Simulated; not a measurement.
## Hf_Al (+1) in a 54-atom cell of AlN (F-43m)

How does the lattice of AlN (F-43m) respond to Hf_Al at charge +1, and which states lie at the filling edge? The model is a cell of 54 host atoms with 1 Al taken out and 1 Hf put in.

Calculated with an electronic-structure code; plane-wave PAW DFT, r2SCAN; relaxation and single points of a defect supercell at fixed charge in a uniform background.

## (1) The structure

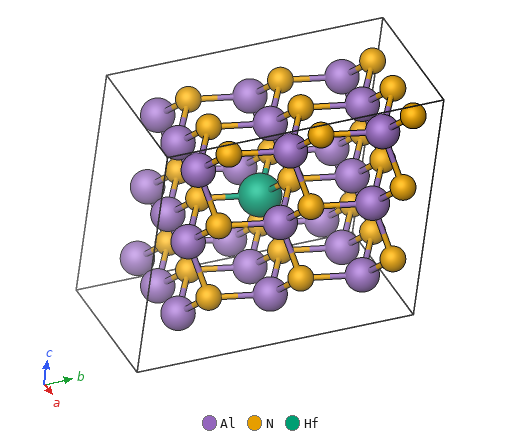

The cell as given, slightly off an axis (aluminium purple, nitrogen orange, hafnium teal).

The cell holds 54 atoms: 26 Al, 27 N and 1 Hf. Cell: a = 9.269 Å, b = 9.269 Å, c = 9.269 Å, α = 60.0°, β = 60.0°, γ = 60.0°. It derives from AlN (space group F-43m). Nearest the centre at fractional (0.333, 0.667, 0.667): Hf35 at 0.00 Å, N34 at 1.89 Å, N30 at 1.89 Å, N18 at 1.89 Å, N36 at 1.89 Å, Al23 at 3.09 Å, Al31 at 3.09 Å, Al5 at 3.09 Å. The cell carries charge +1.

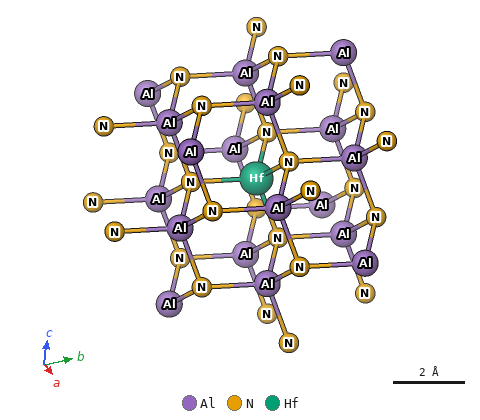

The atoms within 5 Å of the centre.

As a file:

```xyz
54
Lattice="0.0000 6.5542 6.5542 6.5542 0.0000 6.5542 6.5542 6.5542 0.0000" Properties=species:S:1:pos:R:3 pbc="T T T"
Al    0.0000    0.0000    0.0000
N     1.0924    1.0924    1.0924
Al    2.1847    2.1847    0.0000
N     3.2771    3.2771    1.0924
Al    4.3695    4.3695    0.0000
N     5.4618    5.4618    1.0924
Al    2.1847    0.0000    2.1847
N     3.2771    1.0924    3.2771
Al    4.3695    2.1847    2.1847
N     5.4618    3.2771    3.2771
Al    6.5542    4.3695    2.1847
N     7.6466    5.4618    3.2771
Al    4.3695    0.0000    4.3695
N     5.4618    1.0924    5.4618
Al    6.5542    2.1847    4.3695
N     7.6466    3.2771    5.4618
Al    8.7389    4.3695    4.3695
N     9.8313    5.4618    5.4618
Al    0.0000    2.1847    2.1847
N     1.0924    3.2771    3.2771
Al    2.1847    4.3695    2.1847
N     3.2771    5.4618    3.2771
Al    4.3695    6.5542    2.1847
N     5.4618    7.6466    3.2771
Al    2.1847    2.1847    4.3695
N     3.2771    3.2771    5.4618
Al    4.3695    4.3695    4.3695
N     5.4618    5.4618    5.4618
Al    6.5542    6.5542    4.3695
N     7.6466    7.6466    5.4618
Al    4.3695    2.1847    6.5542
N     5.4618    3.2771    7.6466
Al    6.5542    4.3695    6.5542
N     7.6466    5.4618    7.6466
Hf    8.7389    6.5542    6.5542
N     9.8313    7.6466    7.6466
Al    0.0000    4.3695    4.3695
N     1.0924    5.4618    5.4618
Al    2.1847    6.5542    4.3695
N     3.2771    7.6466    5.4618
Al    4.3695    8.7389    4.3695
N     5.4618    9.8313    5.4618
Al    2.1847    4.3695    6.5542
N     3.2771    5.4618    7.6466
Al    4.3695    6.5542    6.5542
N     5.4618    7.6466    7.6466
Al    6.5542    8.7389    6.5542
N     7.6466    9.8313    7.6466
Al    4.3695    4.3695    8.7389
N     5.4618    5.4618    9.8313
Al    6.5542    6.5542    8.7389
N     7.6466    7.6466    9.8313
Al    8.7389    8.7389    8.7389
N     9.8313    9.8313    9.8313
```

The host's dielectric constants go in as inputs: 4.64 for the electrons alone, 8.51 with the ions, computed on the host (DFPT, PBEsol, on the r2SCAN cell), and a cell off the functional's own equilibrium shifts the ionic part.

The cell's shortest repeat is 9.3 Å.

## (2) Relaxing the atoms, r2SCAN

Each atom starts 0.05 Å or so off its site in a random direction: a symmetric start keeps its symmetry, and would miss off-centre moves and Jahn–Teller distortions. Forces are taken at one point at (¼, ¼, ¼). The cell holds 1 electron fewer than the neutral one, with a uniform background that keeps it neutral on the whole.

qp1.relax/input.yaml

```yaml
crystal:
  lattice:
    - [0.0, 6.55418986, 6.55418986]
    - [6.55418986, 0.0, 6.55418986]
    - [6.55418986, 6.55418986, 0.0]
  atoms:
    - { symbol: Al, position: [0.0, 0.0, 0.0] }
    - { symbol: "N", position: [0.08333333, 0.08333333, 0.08333333] }
    - { symbol: Al, position: [0.0, 0.0, 0.33333333] }
    - { symbol: "N", position: [0.08333333, 0.08333333, 0.41666667] }
    - { symbol: Al, position: [0.0, 0.0, 0.66666667] }
    - { symbol: "N", position: [0.08333333, 0.08333333, 0.75] }
    - { symbol: Al, position: [0.0, 0.33333333, 0.0] }
    - { symbol: "N", position: [0.08333333, 0.41666667, 0.08333333] }
    - { symbol: Al, position: [0.0, 0.33333333, 0.33333333] }
    - { symbol: "N", position: [0.08333333, 0.41666667, 0.41666667] }
    - { symbol: Al, position: [0.0, 0.33333333, 0.66666667] }
    - { symbol: "N", position: [0.08333333, 0.41666667, 0.75] }
    - { symbol: Al, position: [0.0, 0.66666667, 0.0] }
    - { symbol: "N", position: [0.08333333, 0.75, 0.08333333] }
    - { symbol: Al, position: [0.0, 0.66666667, 0.33333333] }
    - { symbol: "N", position: [0.08333333, 0.75, 0.41666667] }
    - { symbol: Al, position: [0.0, 0.66666667, 0.66666667] }
    - { symbol: "N", position: [0.08333333, 0.75, 0.75] }
    - { symbol: Al, position: [0.33333333, 0.0, 0.0] }
    - { symbol: "N", position: [0.41666667, 0.08333333, 0.08333333] }
    - { symbol: Al, position: [0.33333333, 0.0, 0.33333333] }
    - { symbol: "N", position: [0.41666667, 0.08333333, 0.41666667] }
    - { symbol: Al, position: [0.33333333, 0.0, 0.66666667] }
    - { symbol: "N", position: [0.41666667, 0.08333333, 0.75] }
    - { symbol: Al, position: [0.33333333, 0.33333333, 0.0] }
    - { symbol: "N", position: [0.41666667, 0.41666667, 0.08333333] }
    - { symbol: Al, position: [0.33333333, 0.33333333, 0.33333333] }
    - { symbol: "N", position: [0.41666667, 0.41666667, 0.41666667] }
    - { symbol: Al, position: [0.33333333, 0.33333333, 0.66666667] }
    - { symbol: "N", position: [0.41666667, 0.41666667, 0.75] }
    - { symbol: Al, position: [0.33333333, 0.66666667, 0.0] }
    - { symbol: "N", position: [0.41666667, 0.75, 0.08333333] }
    - { symbol: Al, position: [0.33333333, 0.66666667, 0.33333333] }
    - { symbol: "N", position: [0.41666667, 0.75, 0.41666667] }
    - { symbol: Hf, position: [0.33333333, 0.66666667, 0.66666667] }
    - { symbol: "N", position: [0.41666667, 0.75, 0.75] }
    - { symbol: Al, position: [0.66666667, 0.0, 0.0] }
    - { symbol: "N", position: [0.75, 0.08333333, 0.08333333] }
    - { symbol: Al, position: [0.66666667, 0.0, 0.33333333] }
    - { symbol: "N", position: [0.75, 0.08333333, 0.41666667] }
    - { symbol: Al, position: [0.66666667, 0.0, 0.66666667] }
    - { symbol: "N", position: [0.75, 0.08333333, 0.75] }
    - { symbol: Al, position: [0.66666667, 0.33333333, 0.0] }
    - { symbol: "N", position: [0.75, 0.41666667, 0.08333333] }
    - { symbol: Al, position: [0.66666667, 0.33333333, 0.33333333] }
    - { symbol: "N", position: [0.75, 0.41666667, 0.41666667] }
    - { symbol: Al, position: [0.66666667, 0.33333333, 0.66666667] }
    - { symbol: "N", position: [0.75, 0.41666667, 0.75] }
    - { symbol: Al, position: [0.66666667, 0.66666667, 0.0] }
    - { symbol: "N", position: [0.75, 0.75, 0.08333333] }
    - { symbol: Al, position: [0.66666667, 0.66666667, 0.33333333] }
    - { symbol: "N", position: [0.75, 0.75, 0.41666667] }
    - { symbol: Al, position: [0.66666667, 0.66666667, 0.66666667] }
    - { symbol: "N", position: [0.75, 0.75, 0.75] }
  host:
    repeats: [3, 3, 3]
    atoms:
      - { symbol: Al, position: [0.0, 0.0, 0.0] }
      - { symbol: "N", position: [0.25, 0.25, 0.25] }
total_charge: 1
basis:
  ecutwfc: 500
  xc_grid: 2
hamiltonian:
  xc: r2scan
  pseudopotentials: { kind: paw, paw: { folder: soft_1 } }
kpoints:
  mp_grid: { grid: [1, 1, 1], shift: [0.25, 0.25, 0.25] }
scf:
  occupations: { method: fixed }
  max_iter: 60
output:
  forces: true
  charged_corrections:
    epsilon: 4.64
    static_epsilon: 8.51
    defect_position: [0.333333, 0.666667, 0.666667]
relax:
  f_tol: 0.02
  max_steps: 80
  random_displacement: { amplitude: 0.05, seed: 5151 }
checkpoint:
  write: "../qp1.relax.run"
  compress: false
  write_wavefunctions: true
  write_every: 100000
```

Command:

```sh
> dft run input.yaml --threads 4 --pin off --max-ram 7536MiB --backend cpu --events-out ev --progress --plain --runs-dir out
```

Numbers of over 12 decimals in the logs are rounded to 6 here.

What it wrote:

```text
[... repeated set-up lines and file paths are left out, and long positions are rounded to six places ...]
Engine: dft, x86_64-unknown-linux-gnu
Pseudopotentials: kind: paw
Pseudopotential: Al, paw, valence charge 3, recommended cutoff 500 eV (meta_gga), soft_1/Al.paw
Pseudopotential: N, paw, valence charge 5, recommended cutoff 500 eV (meta_gga), soft_1/N.paw
Pseudopotential: Hf, paw, valence charge 26, recommended cutoff 500 eV (meta_gga), soft_1/Hf.paw
Functional definition: r2SCAN
  parameter k0 = 0.174
  parameter k1 = 0.065
  parameter a1 = 4.9479
  exchange = r2scan_x(k0 = k0, k1 = k1, a1 = a1)
  correlation = r2scan_c
Crystal: 54 atoms, lattice volume = 563.102 Å³
Basis set: ecut = 500 eV, 14331 PW (Γ), exchange–correlation on 144×144×144 points (8 copies of the dense FFT grid, shifted against one another)
Bands: 173, of which v1, the nominal top of the filled ones, is band 119 counted from 1 (118 counted from 0)
Symmetry: 1 space group operations
k-points: 1
Non-local potential: Al, projectors of the file, l = 0: 2, l = 1: 2, l = 2: 1
Non-local potential: N, projectors of the file, l = 0: 2, l = 1: 2, l = 2: 1
Non-local potential: Hf, projectors of the file, l = 0: 3, l = 1: 2, l = 2: 2, l = 3: 3
PAW form: soft (Blöchl's): semilocal exchange-correlation on the pseudo side does not see the compensation charge
PAW frozen core: Al, regenerated for the run's functional (the file was generated under x = pbe(κ = 0.804, μ = 0.219515), c = pbe(β = 0.066725))
PAW frozen core: N, regenerated for the run's functional (the file was generated under x = pbe(κ = 0.804, μ = 0.219515), c = pbe(β = 0.066725))
PAW frozen core: Hf, regenerated for the run's functional (the file was generated under x = pbe(κ = 0.804, μ = 0.219515), c = pbe(β = 0.066725))
PAW one-centre angular grid: Al, 302 points (default); XC on 160 Gauss nodes
PAW one-centre angular grid: N, 302 points (default); XC on 160 Gauss nodes
PAW one-centre angular grid: Hf, 974 points (default); XC on 224 Gauss nodes
Initial density: superposition of atomic densities (chi_scale 0.1, normalization cell, long waves kept (reshape's long-wave potential 0.43 eV rms))
Initial wavefunctions: pseudopotential atomic-orbital guess
Functional: x = r2scan, c = r2scan; τ floored in thin density (d = 2e-4 eV/Å³)
SCF iter   1: F=—  HF=-40308.972747 eV  |F-HF|=—  |Δ(HF+E_count)|=         —  Δρ=1.43e-1  dr2=1.71e2  dr2_τ=1.56e1  ethr=3.10e-3  ⟨swp⟩=4.0  Hψ=580  notcnv=0  defer=52
preconditioner: auto → Resta (q_TF=auto, 2.364 Å⁻¹)  ε∞=3.5  [insulator: Δε(μ)=0.501 eV  Ē_g=14.566 eV  n_scr=136 (ndim 8)  ℏωp=23.0 eV  f_vac=0.000  ε∞_Penn≈3.5]
SCF iter   2: F=—  HF=-40265.242439 eV  |F-HF|=—  |Δ(HF+E_count)|=    4.37e1  Δρ=5.14e-2  dr2=1.53e1  dr2_τ=3.07e0  ethr=3.10e-3  ⟨swp⟩=4.0  Hψ=404  notcnv=0  defer=50
SCF iter   3: F=—  HF=-40265.808425 eV  |F-HF|=—  |Δ(HF+E_count)|=   5.66e-1  Δρ=2.74e-2  dr2=3.13e0  dr2_τ=3.70e-1  ethr=3.10e-3  ⟨swp⟩=3.0  Hψ=405  notcnv=0  defer=50
SCF iter   4: F=—  HF=-40265.627019 eV  |F-HF|=—  |Δ(HF+E_count)|=   1.81e-1  Δρ=1.24e-2  dr2=6.01e-1  dr2_τ=6.18e-2  ethr=1.32e-3  ⟨swp⟩=3.0  Hψ=306  notcnv=0  defer=51
SCF iter   5: F=—  HF=-40265.704978 eV  |F-HF|=—  |Δ(HF+E_count)|=   7.80e-2  Δρ=2.93e-3  dr2=3.39e-2  dr2_τ=8.62e-3  ethr=2.53e-4  ⟨swp⟩=2.0  Hψ=213  notcnv=0  defer=52
SCF iter   6: F=—  HF=-40265.700274 eV  |F-HF|=—  |Δ(HF+E_count)|=   4.70e-3  Δρ=1.23e-3  dr2=6.16e-3  dr2_τ=1.39e-3  ethr=1.42e-5  ⟨swp⟩=2.0  Hψ=244  notcnv=0  defer=52
SCF iter   7: F=—  HF=-40265.698798 eV  |F-HF|=—  |Δ(HF+E_count)|=   1.48e-3  Δρ=2.97e-4  dr2=4.34e-4  dr2_τ=3.68e-5  ethr=2.59e-6  ⟨swp⟩=2.0  Hψ=294  notcnv=0  defer=52
SCF iter   8: F=—  HF=-40265.699188 eV  |F-HF|=—  |Δ(HF+E_count)|=   3.90e-4  Δρ=9.72e-5  dr2=5.02e-5  dr2_τ=5.77e-6  ethr=1.82e-7  ⟨swp⟩=2.0  Hψ=244  notcnv=0  defer=52
SCF iter   9: F=—  HF=-40265.699188 eV  |F-HF|=—  |Δ(HF+E_count)|=   2.18e-7  Δρ=5.49e-5  dr2=1.71e-5  dr2_τ=2.83e-6  ethr=4.20e-9  ⟨swp⟩=4.0  Hψ=503  notcnv=0
SCF iter  10: F=-40265.699184 eV  HF=-40265.699185 eV  |F-HF|=5.40e-7  |Δ(HF+E_count)|=   3.35e-6  Δρ=1.30e-5  dr2=9.21e-7  dr2_τ=2.17e-7  ethr=4.20e-9  ⟨swp⟩=4.0  Hψ=460  notcnv=0
SCF 1 converged in 10 iterations: F = -40265.699184 eV  dr2 = 9.21e-7
  greatest PAW one-centre occupation: 0.998 electrons in one spin orbital (limit 2), on the Hf atom at site 34 (counted from 0), in its partial waves of l = 3
relax step   1: F+E_penalty+E_count = -40265.69918410 eV  Δ(F+E_penalty+E_count) = +0.000e0 eV  max|allowed force component| = 2.373e0 eV/Å  Δτ_max = 0.0000 Å  (10 SCF iters, dr2 threshold 1.00e-5 eV, accepted)
[... the SCF cycles and remarks between the steps are left out from here to the last step ...]
relax step   2: F+E_penalty+E_count = -40267.65200634 eV  Δ(F+E_penalty+E_count) = -1.953e0 eV  max|allowed force component| = 9.387e-1 eV/Å  Δτ_max = 0.1169 Å  (6 SCF iters, dr2 threshold 1.00e-4 eV, accepted)
relax step   3: F+E_penalty+E_count = -40268.01230238 eV  Δ(F+E_penalty+E_count) = -3.603e-1 eV  max|allowed force component| = 7.085e-1 eV/Å  Δτ_max = 0.0834 Å  (6 SCF iters, dr2 threshold 5.51e-5 eV, accepted)
relax step   4: F+E_penalty+E_count = -40268.06370624 eV  Δ(F+E_penalty+E_count) = -5.140e-2 eV  max|allowed force component| = 1.476e-1 eV/Å  Δτ_max = 0.0854 Å  (6 SCF iters, dr2 threshold 7.86e-5 eV, accepted)
relax step   5: F+E_penalty+E_count = -40268.06392518 eV  Δ(F+E_penalty+E_count) = -2.189e-4 eV  max|allowed force component| = 6.226e-2 eV/Å  Δτ_max = 0.0079 Å  (5 SCF iters, dr2 threshold 1.36e-6 eV, accepted)
SCF iter   1: F=—  HF=-40268.066955 eV  |F-HF|=—  |Δ(HF+E_count)|=         —  Δρ=4.42e-4  dr2=1.03e-3  dr2_τ=2.53e-3  ethr=8.25e-6  ⟨swp⟩=4.0  Hψ=331  notcnv=0  defer=51
SCF iter   2: F=—  HF=-40268.066800 eV  |F-HF|=—  |Δ(HF+E_count)|=   1.55e-4  Δρ=2.08e-4  dr2=2.51e-4  dr2_τ=4.44e-6  ethr=4.33e-7  ⟨swp⟩=2.0  Hψ=302  notcnv=0  defer=51
SCF iter   3: F=—  HF=-40268.066730 eV  |F-HF|=—  |Δ(HF+E_count)|=   6.97e-5  Δρ=4.87e-5  dr2=8.50e-6  dr2_τ=1.00e-6  ethr=1.05e-7  ⟨swp⟩=2.0  Hψ=249  notcnv=0  defer=50
SCF iter   4: F=—  HF=-40268.066479 eV  |F-HF|=—  |Δ(HF+E_count)|=   2.51e-4  Δρ=2.24e-5  dr2=2.59e-6  dr2_τ=4.05e-7  ethr=3.57e-9  ⟨swp⟩=2.0  Hψ=246  notcnv=0  defer=45
SCF iter   5: F=—  HF=-40268.066477 eV  |F-HF|=—  |Δ(HF+E_count)|=   1.77e-6  Δρ=8.31e-6  dr2=2.74e-7  dr2_τ=1.98e-8  ethr=1.09e-9  ⟨swp⟩=2.0  Hψ=245  notcnv=0  defer=45
SCF iter   6: F=-40268.066477 eV  HF=-40268.066477 eV  |F-HF|=1.24e-8  |Δ(HF+E_count)|=   9.03e-8  Δρ=3.08e-6  dr2=4.28e-8  dr2_τ=7.32e-9  ethr=4.20e-11  ⟨swp⟩=4.0  Hψ=487  notcnv=0
SCF 6 converged in 6 iterations: F = -40268.066477 eV  dr2 = 4.28e-8
relax step   6: F+E_penalty+E_count = -40268.06647735 eV  Δ(F+E_penalty+E_count) = -2.552e-3 eV  max|allowed force component| = 1.062e-2 eV/Å  Δτ_max = 0.0039 Å  (6 SCF iters, accepted)
NSCF: frozen V_eff on 1 k-points
the band table was solved once a step of the walk had ended and its energy, with any forces and stress, was formed, with the checks that follow a solve (937 applications of the Hamiltonian). They found nothing against the state; [...]
iter 1 solved again at ethr=1.80e-11 eV; its pass at ethr=3.10e-3 eV (dr2=4.29e-8 eV) is discarded
SCF iter   1: F=—  HF=-40268.066477 eV  |F-HF|=—  |Δ(HF+E_count)|=         —  Δρ=3.08e-6  dr2=4.28e-8  dr2_τ=7.32e-9  ethr=1.80e-11  ⟨swp⟩=1.0  Hψ=480  notcnv=0
SCF iter   2: F=-40268.066477 eV  HF=-40268.066477 eV  |F-HF|=4.43e-9  |Δ(HF+E_count)|=   2.00e-9  Δρ=1.28e-6  dr2=6.20e-9  dr2_τ=1.08e-9  ethr=1.80e-11  ⟨swp⟩=3.0  Hψ=415  notcnv=0
SCF 7 converged in 2 iterations: F = -40268.066477 eV  dr2 = 6.20e-9
NSCF: frozen V_eff on 1 k-points
the band table was solved once a step of the walk had ended and its energy, with any forces and stress, was formed, with the checks that follow a solve (656 applications of the Hamiltonian). They found nothing against the state; [...]
SCF converged after 2 iterations
Free energy (F): -40268.066477 eV
Harris-Foulkes:  -40268.066477 eV  (|F-HF|=4.43e-9)
Internal energy: -40268.066477 eV  (E = F + TS)
E sigma→0 (E₀):  -40268.066477 eV
Fermi energy:    7.198281 eV
--- Per-component energies (eV) ---
  E_band       = 150.502120
  E_kinetic    = 4649.838289
  E_local      = -15905.713253  (includes V_loc(G=0)·N_el)
  E_nonlocal   = 1224.619917
  E_hartree    = 7078.015715
  E_xc         = -2810.917714
  E_vxc        = -3423.133313  (∫ρ·V_xc dr)
  E_paw        = -23584.348553  (= ΣΔE_a)
  E_vpaw       = -732.850124  (= ΣTr[D̂ρ^β])
  E_aug_tail   = -0.000064  (compensation charges beyond the density's cutoff)
  E_vtau       = 181.707994  (kinetic-family band-sum trace: ∫τ·v_τ [+ j·A + Jᵃ·Aᵃ] dr)
  E_ewald      = -10917.521307
  E_core_change = -2.039506  (= ΣΔE_core)
  E_smearing   = -0.000000  (= −TS)
  E_closure    = 0.000000  (closes the sum)
  E_deformation_potential = 17.769114  (in the stress; not in F)
  Σ components = -40268.066477   (vs F -40268.066477, Δ=0.00e0)
--- Forces (eV/Å), atoms counted from 1 ---
  atom   1  Al    -0.00327634    -0.00003908     0.00280629
  atom   2  N      0.00078827    -0.00315707    -0.00314059
  [... 2 atoms left out ...]
  atom   5  Al     0.00275761    -0.00198121     0.00547205
  [... 7 atoms left out ...]
  atom  13  Al     0.00690736     0.00492583     0.00070913
  [... 4 atoms left out ...]
  atom  18  N     -0.00503883     0.00434209     0.00401613
  [... 4 atoms left out ...]
  atom  23  Al    -0.00974246     0.00372389    -0.00170980
  [... 6 atoms left out ...]
  atom  30  N      0.00503036    -0.00325425     0.00561229
  atom  31  Al    -0.00604834    -0.00241707     0.00757907
  [... 2 atoms left out ...]
  atom  34  N      0.00245221     0.00307294    -0.00372401
  atom  35  Hf     0.00013133    -0.01042252    -0.00924567
  atom  36  N      0.00603536     0.01044576     0.00888473
  [... 16 atoms left out ...]
  atom  53  Al    -0.00025551    -0.00723736    -0.00538348
  [... 1 atom left out ...]
  max |Σ_I F_I| component: 1.10e-2 eV/Å
--- Charged-cell corrections in eV (Makov–Payne, q = +1.000 e, ε = 8.510) ---
  F (periodic)     = -40268.066477  (uncorrected; the corrections below are reported, never added to it)
  E_corr1          = +0.295917  (monopole, q²α_M/2εL)
  F Makov-Payne    = -40267.770561  (F + E_corr1; no measured alignment; for a localised charge, not one spread in a band: unchecked)
  no potential alignment in this run, which stands beside a crystal: run the host's input off dft write-host-input, and read the two finished runs by dft place-levels (neither reads a slab, a wire or a sheet, whose cell leaves a vacuum)
--- Band table (eV) ---
  k-point 0: bands = ["-54.2337", "-22.5230", "-22.5108", "-22.5106", [... 165 left out ...] "18.5547", "18.7577", "18.7578", "18.9279"]
--- Relaxed structure (6 steps of the walk, 6 accepted, 0 SCFs on fresh bases) ---
  F+E_penalty+E_count = -40268.06647735 eV   max|allowed force component| = 1.062e-2 eV/Å
  atoms:
    - { symbol: Al, position: [-0.000487, 0.000429, 0.000662] }
    - { symbol: N, position: [0.083746, 0.083521, 0.083732] }
    [... 2 atoms left out ...]
    - { symbol: Al, position: [-0.004663, 0.005971, 0.666376] }
    [... 7 atoms left out ...]
    - { symbol: Al, position: [-0.004662, 0.666141, 0.006189] }
    [... 4 atoms left out ...]
    - { symbol: N, position: [0.067139, 0.755839, 0.756063] }
    [... 4 atoms left out ...]
    - { symbol: Al, position: [0.332675, 0.005268, 0.666276] }
    [... 6 atoms left out ...]
    - { symbol: N, position: [0.422533, 0.400356, 0.756090] }
    - { symbol: Al, position: [0.332677, 0.666027, 0.005496] }
    [... 2 atoms left out ...]
    - { symbol: N, position: [0.422526, 0.755871, 0.400603] }
    - { symbol: Hf, position: [0.332693, 0.665885, 0.666118] }
    - { symbol: N, position: [0.421490, 0.754881, 0.755103] }
    [... 16 atoms left out ...]
    - { symbol: Al, position: [0.671896, 0.666066, 0.666291] }
    [... 1 atom left out ...]
```

It took 63 s on 4 threads of Intel Xeon Platinum 8259CL at 2.50GHz (Skylake/Cascade Lake), shared host; peak memory 1.3 GiB.

[end of part 1 of 2]

[Logs are printed without paths, hosts, clocks, repeated set-up lines and the standing remarks that a program may print on its own settings, such as how far it seeks lower states.]

[Hosts, paths, dates, database ids (printed as entryN), source tags and the programs' standing remarks are cut or masked in the printed files.]

[A defect's name tells the site on which it was built; relaxed atoms can leave that site.]

[For some hosts the program warned that the k-mesh of the response run may be too coarse for force constants and the static dielectric constant; such warnings are not shown here.]
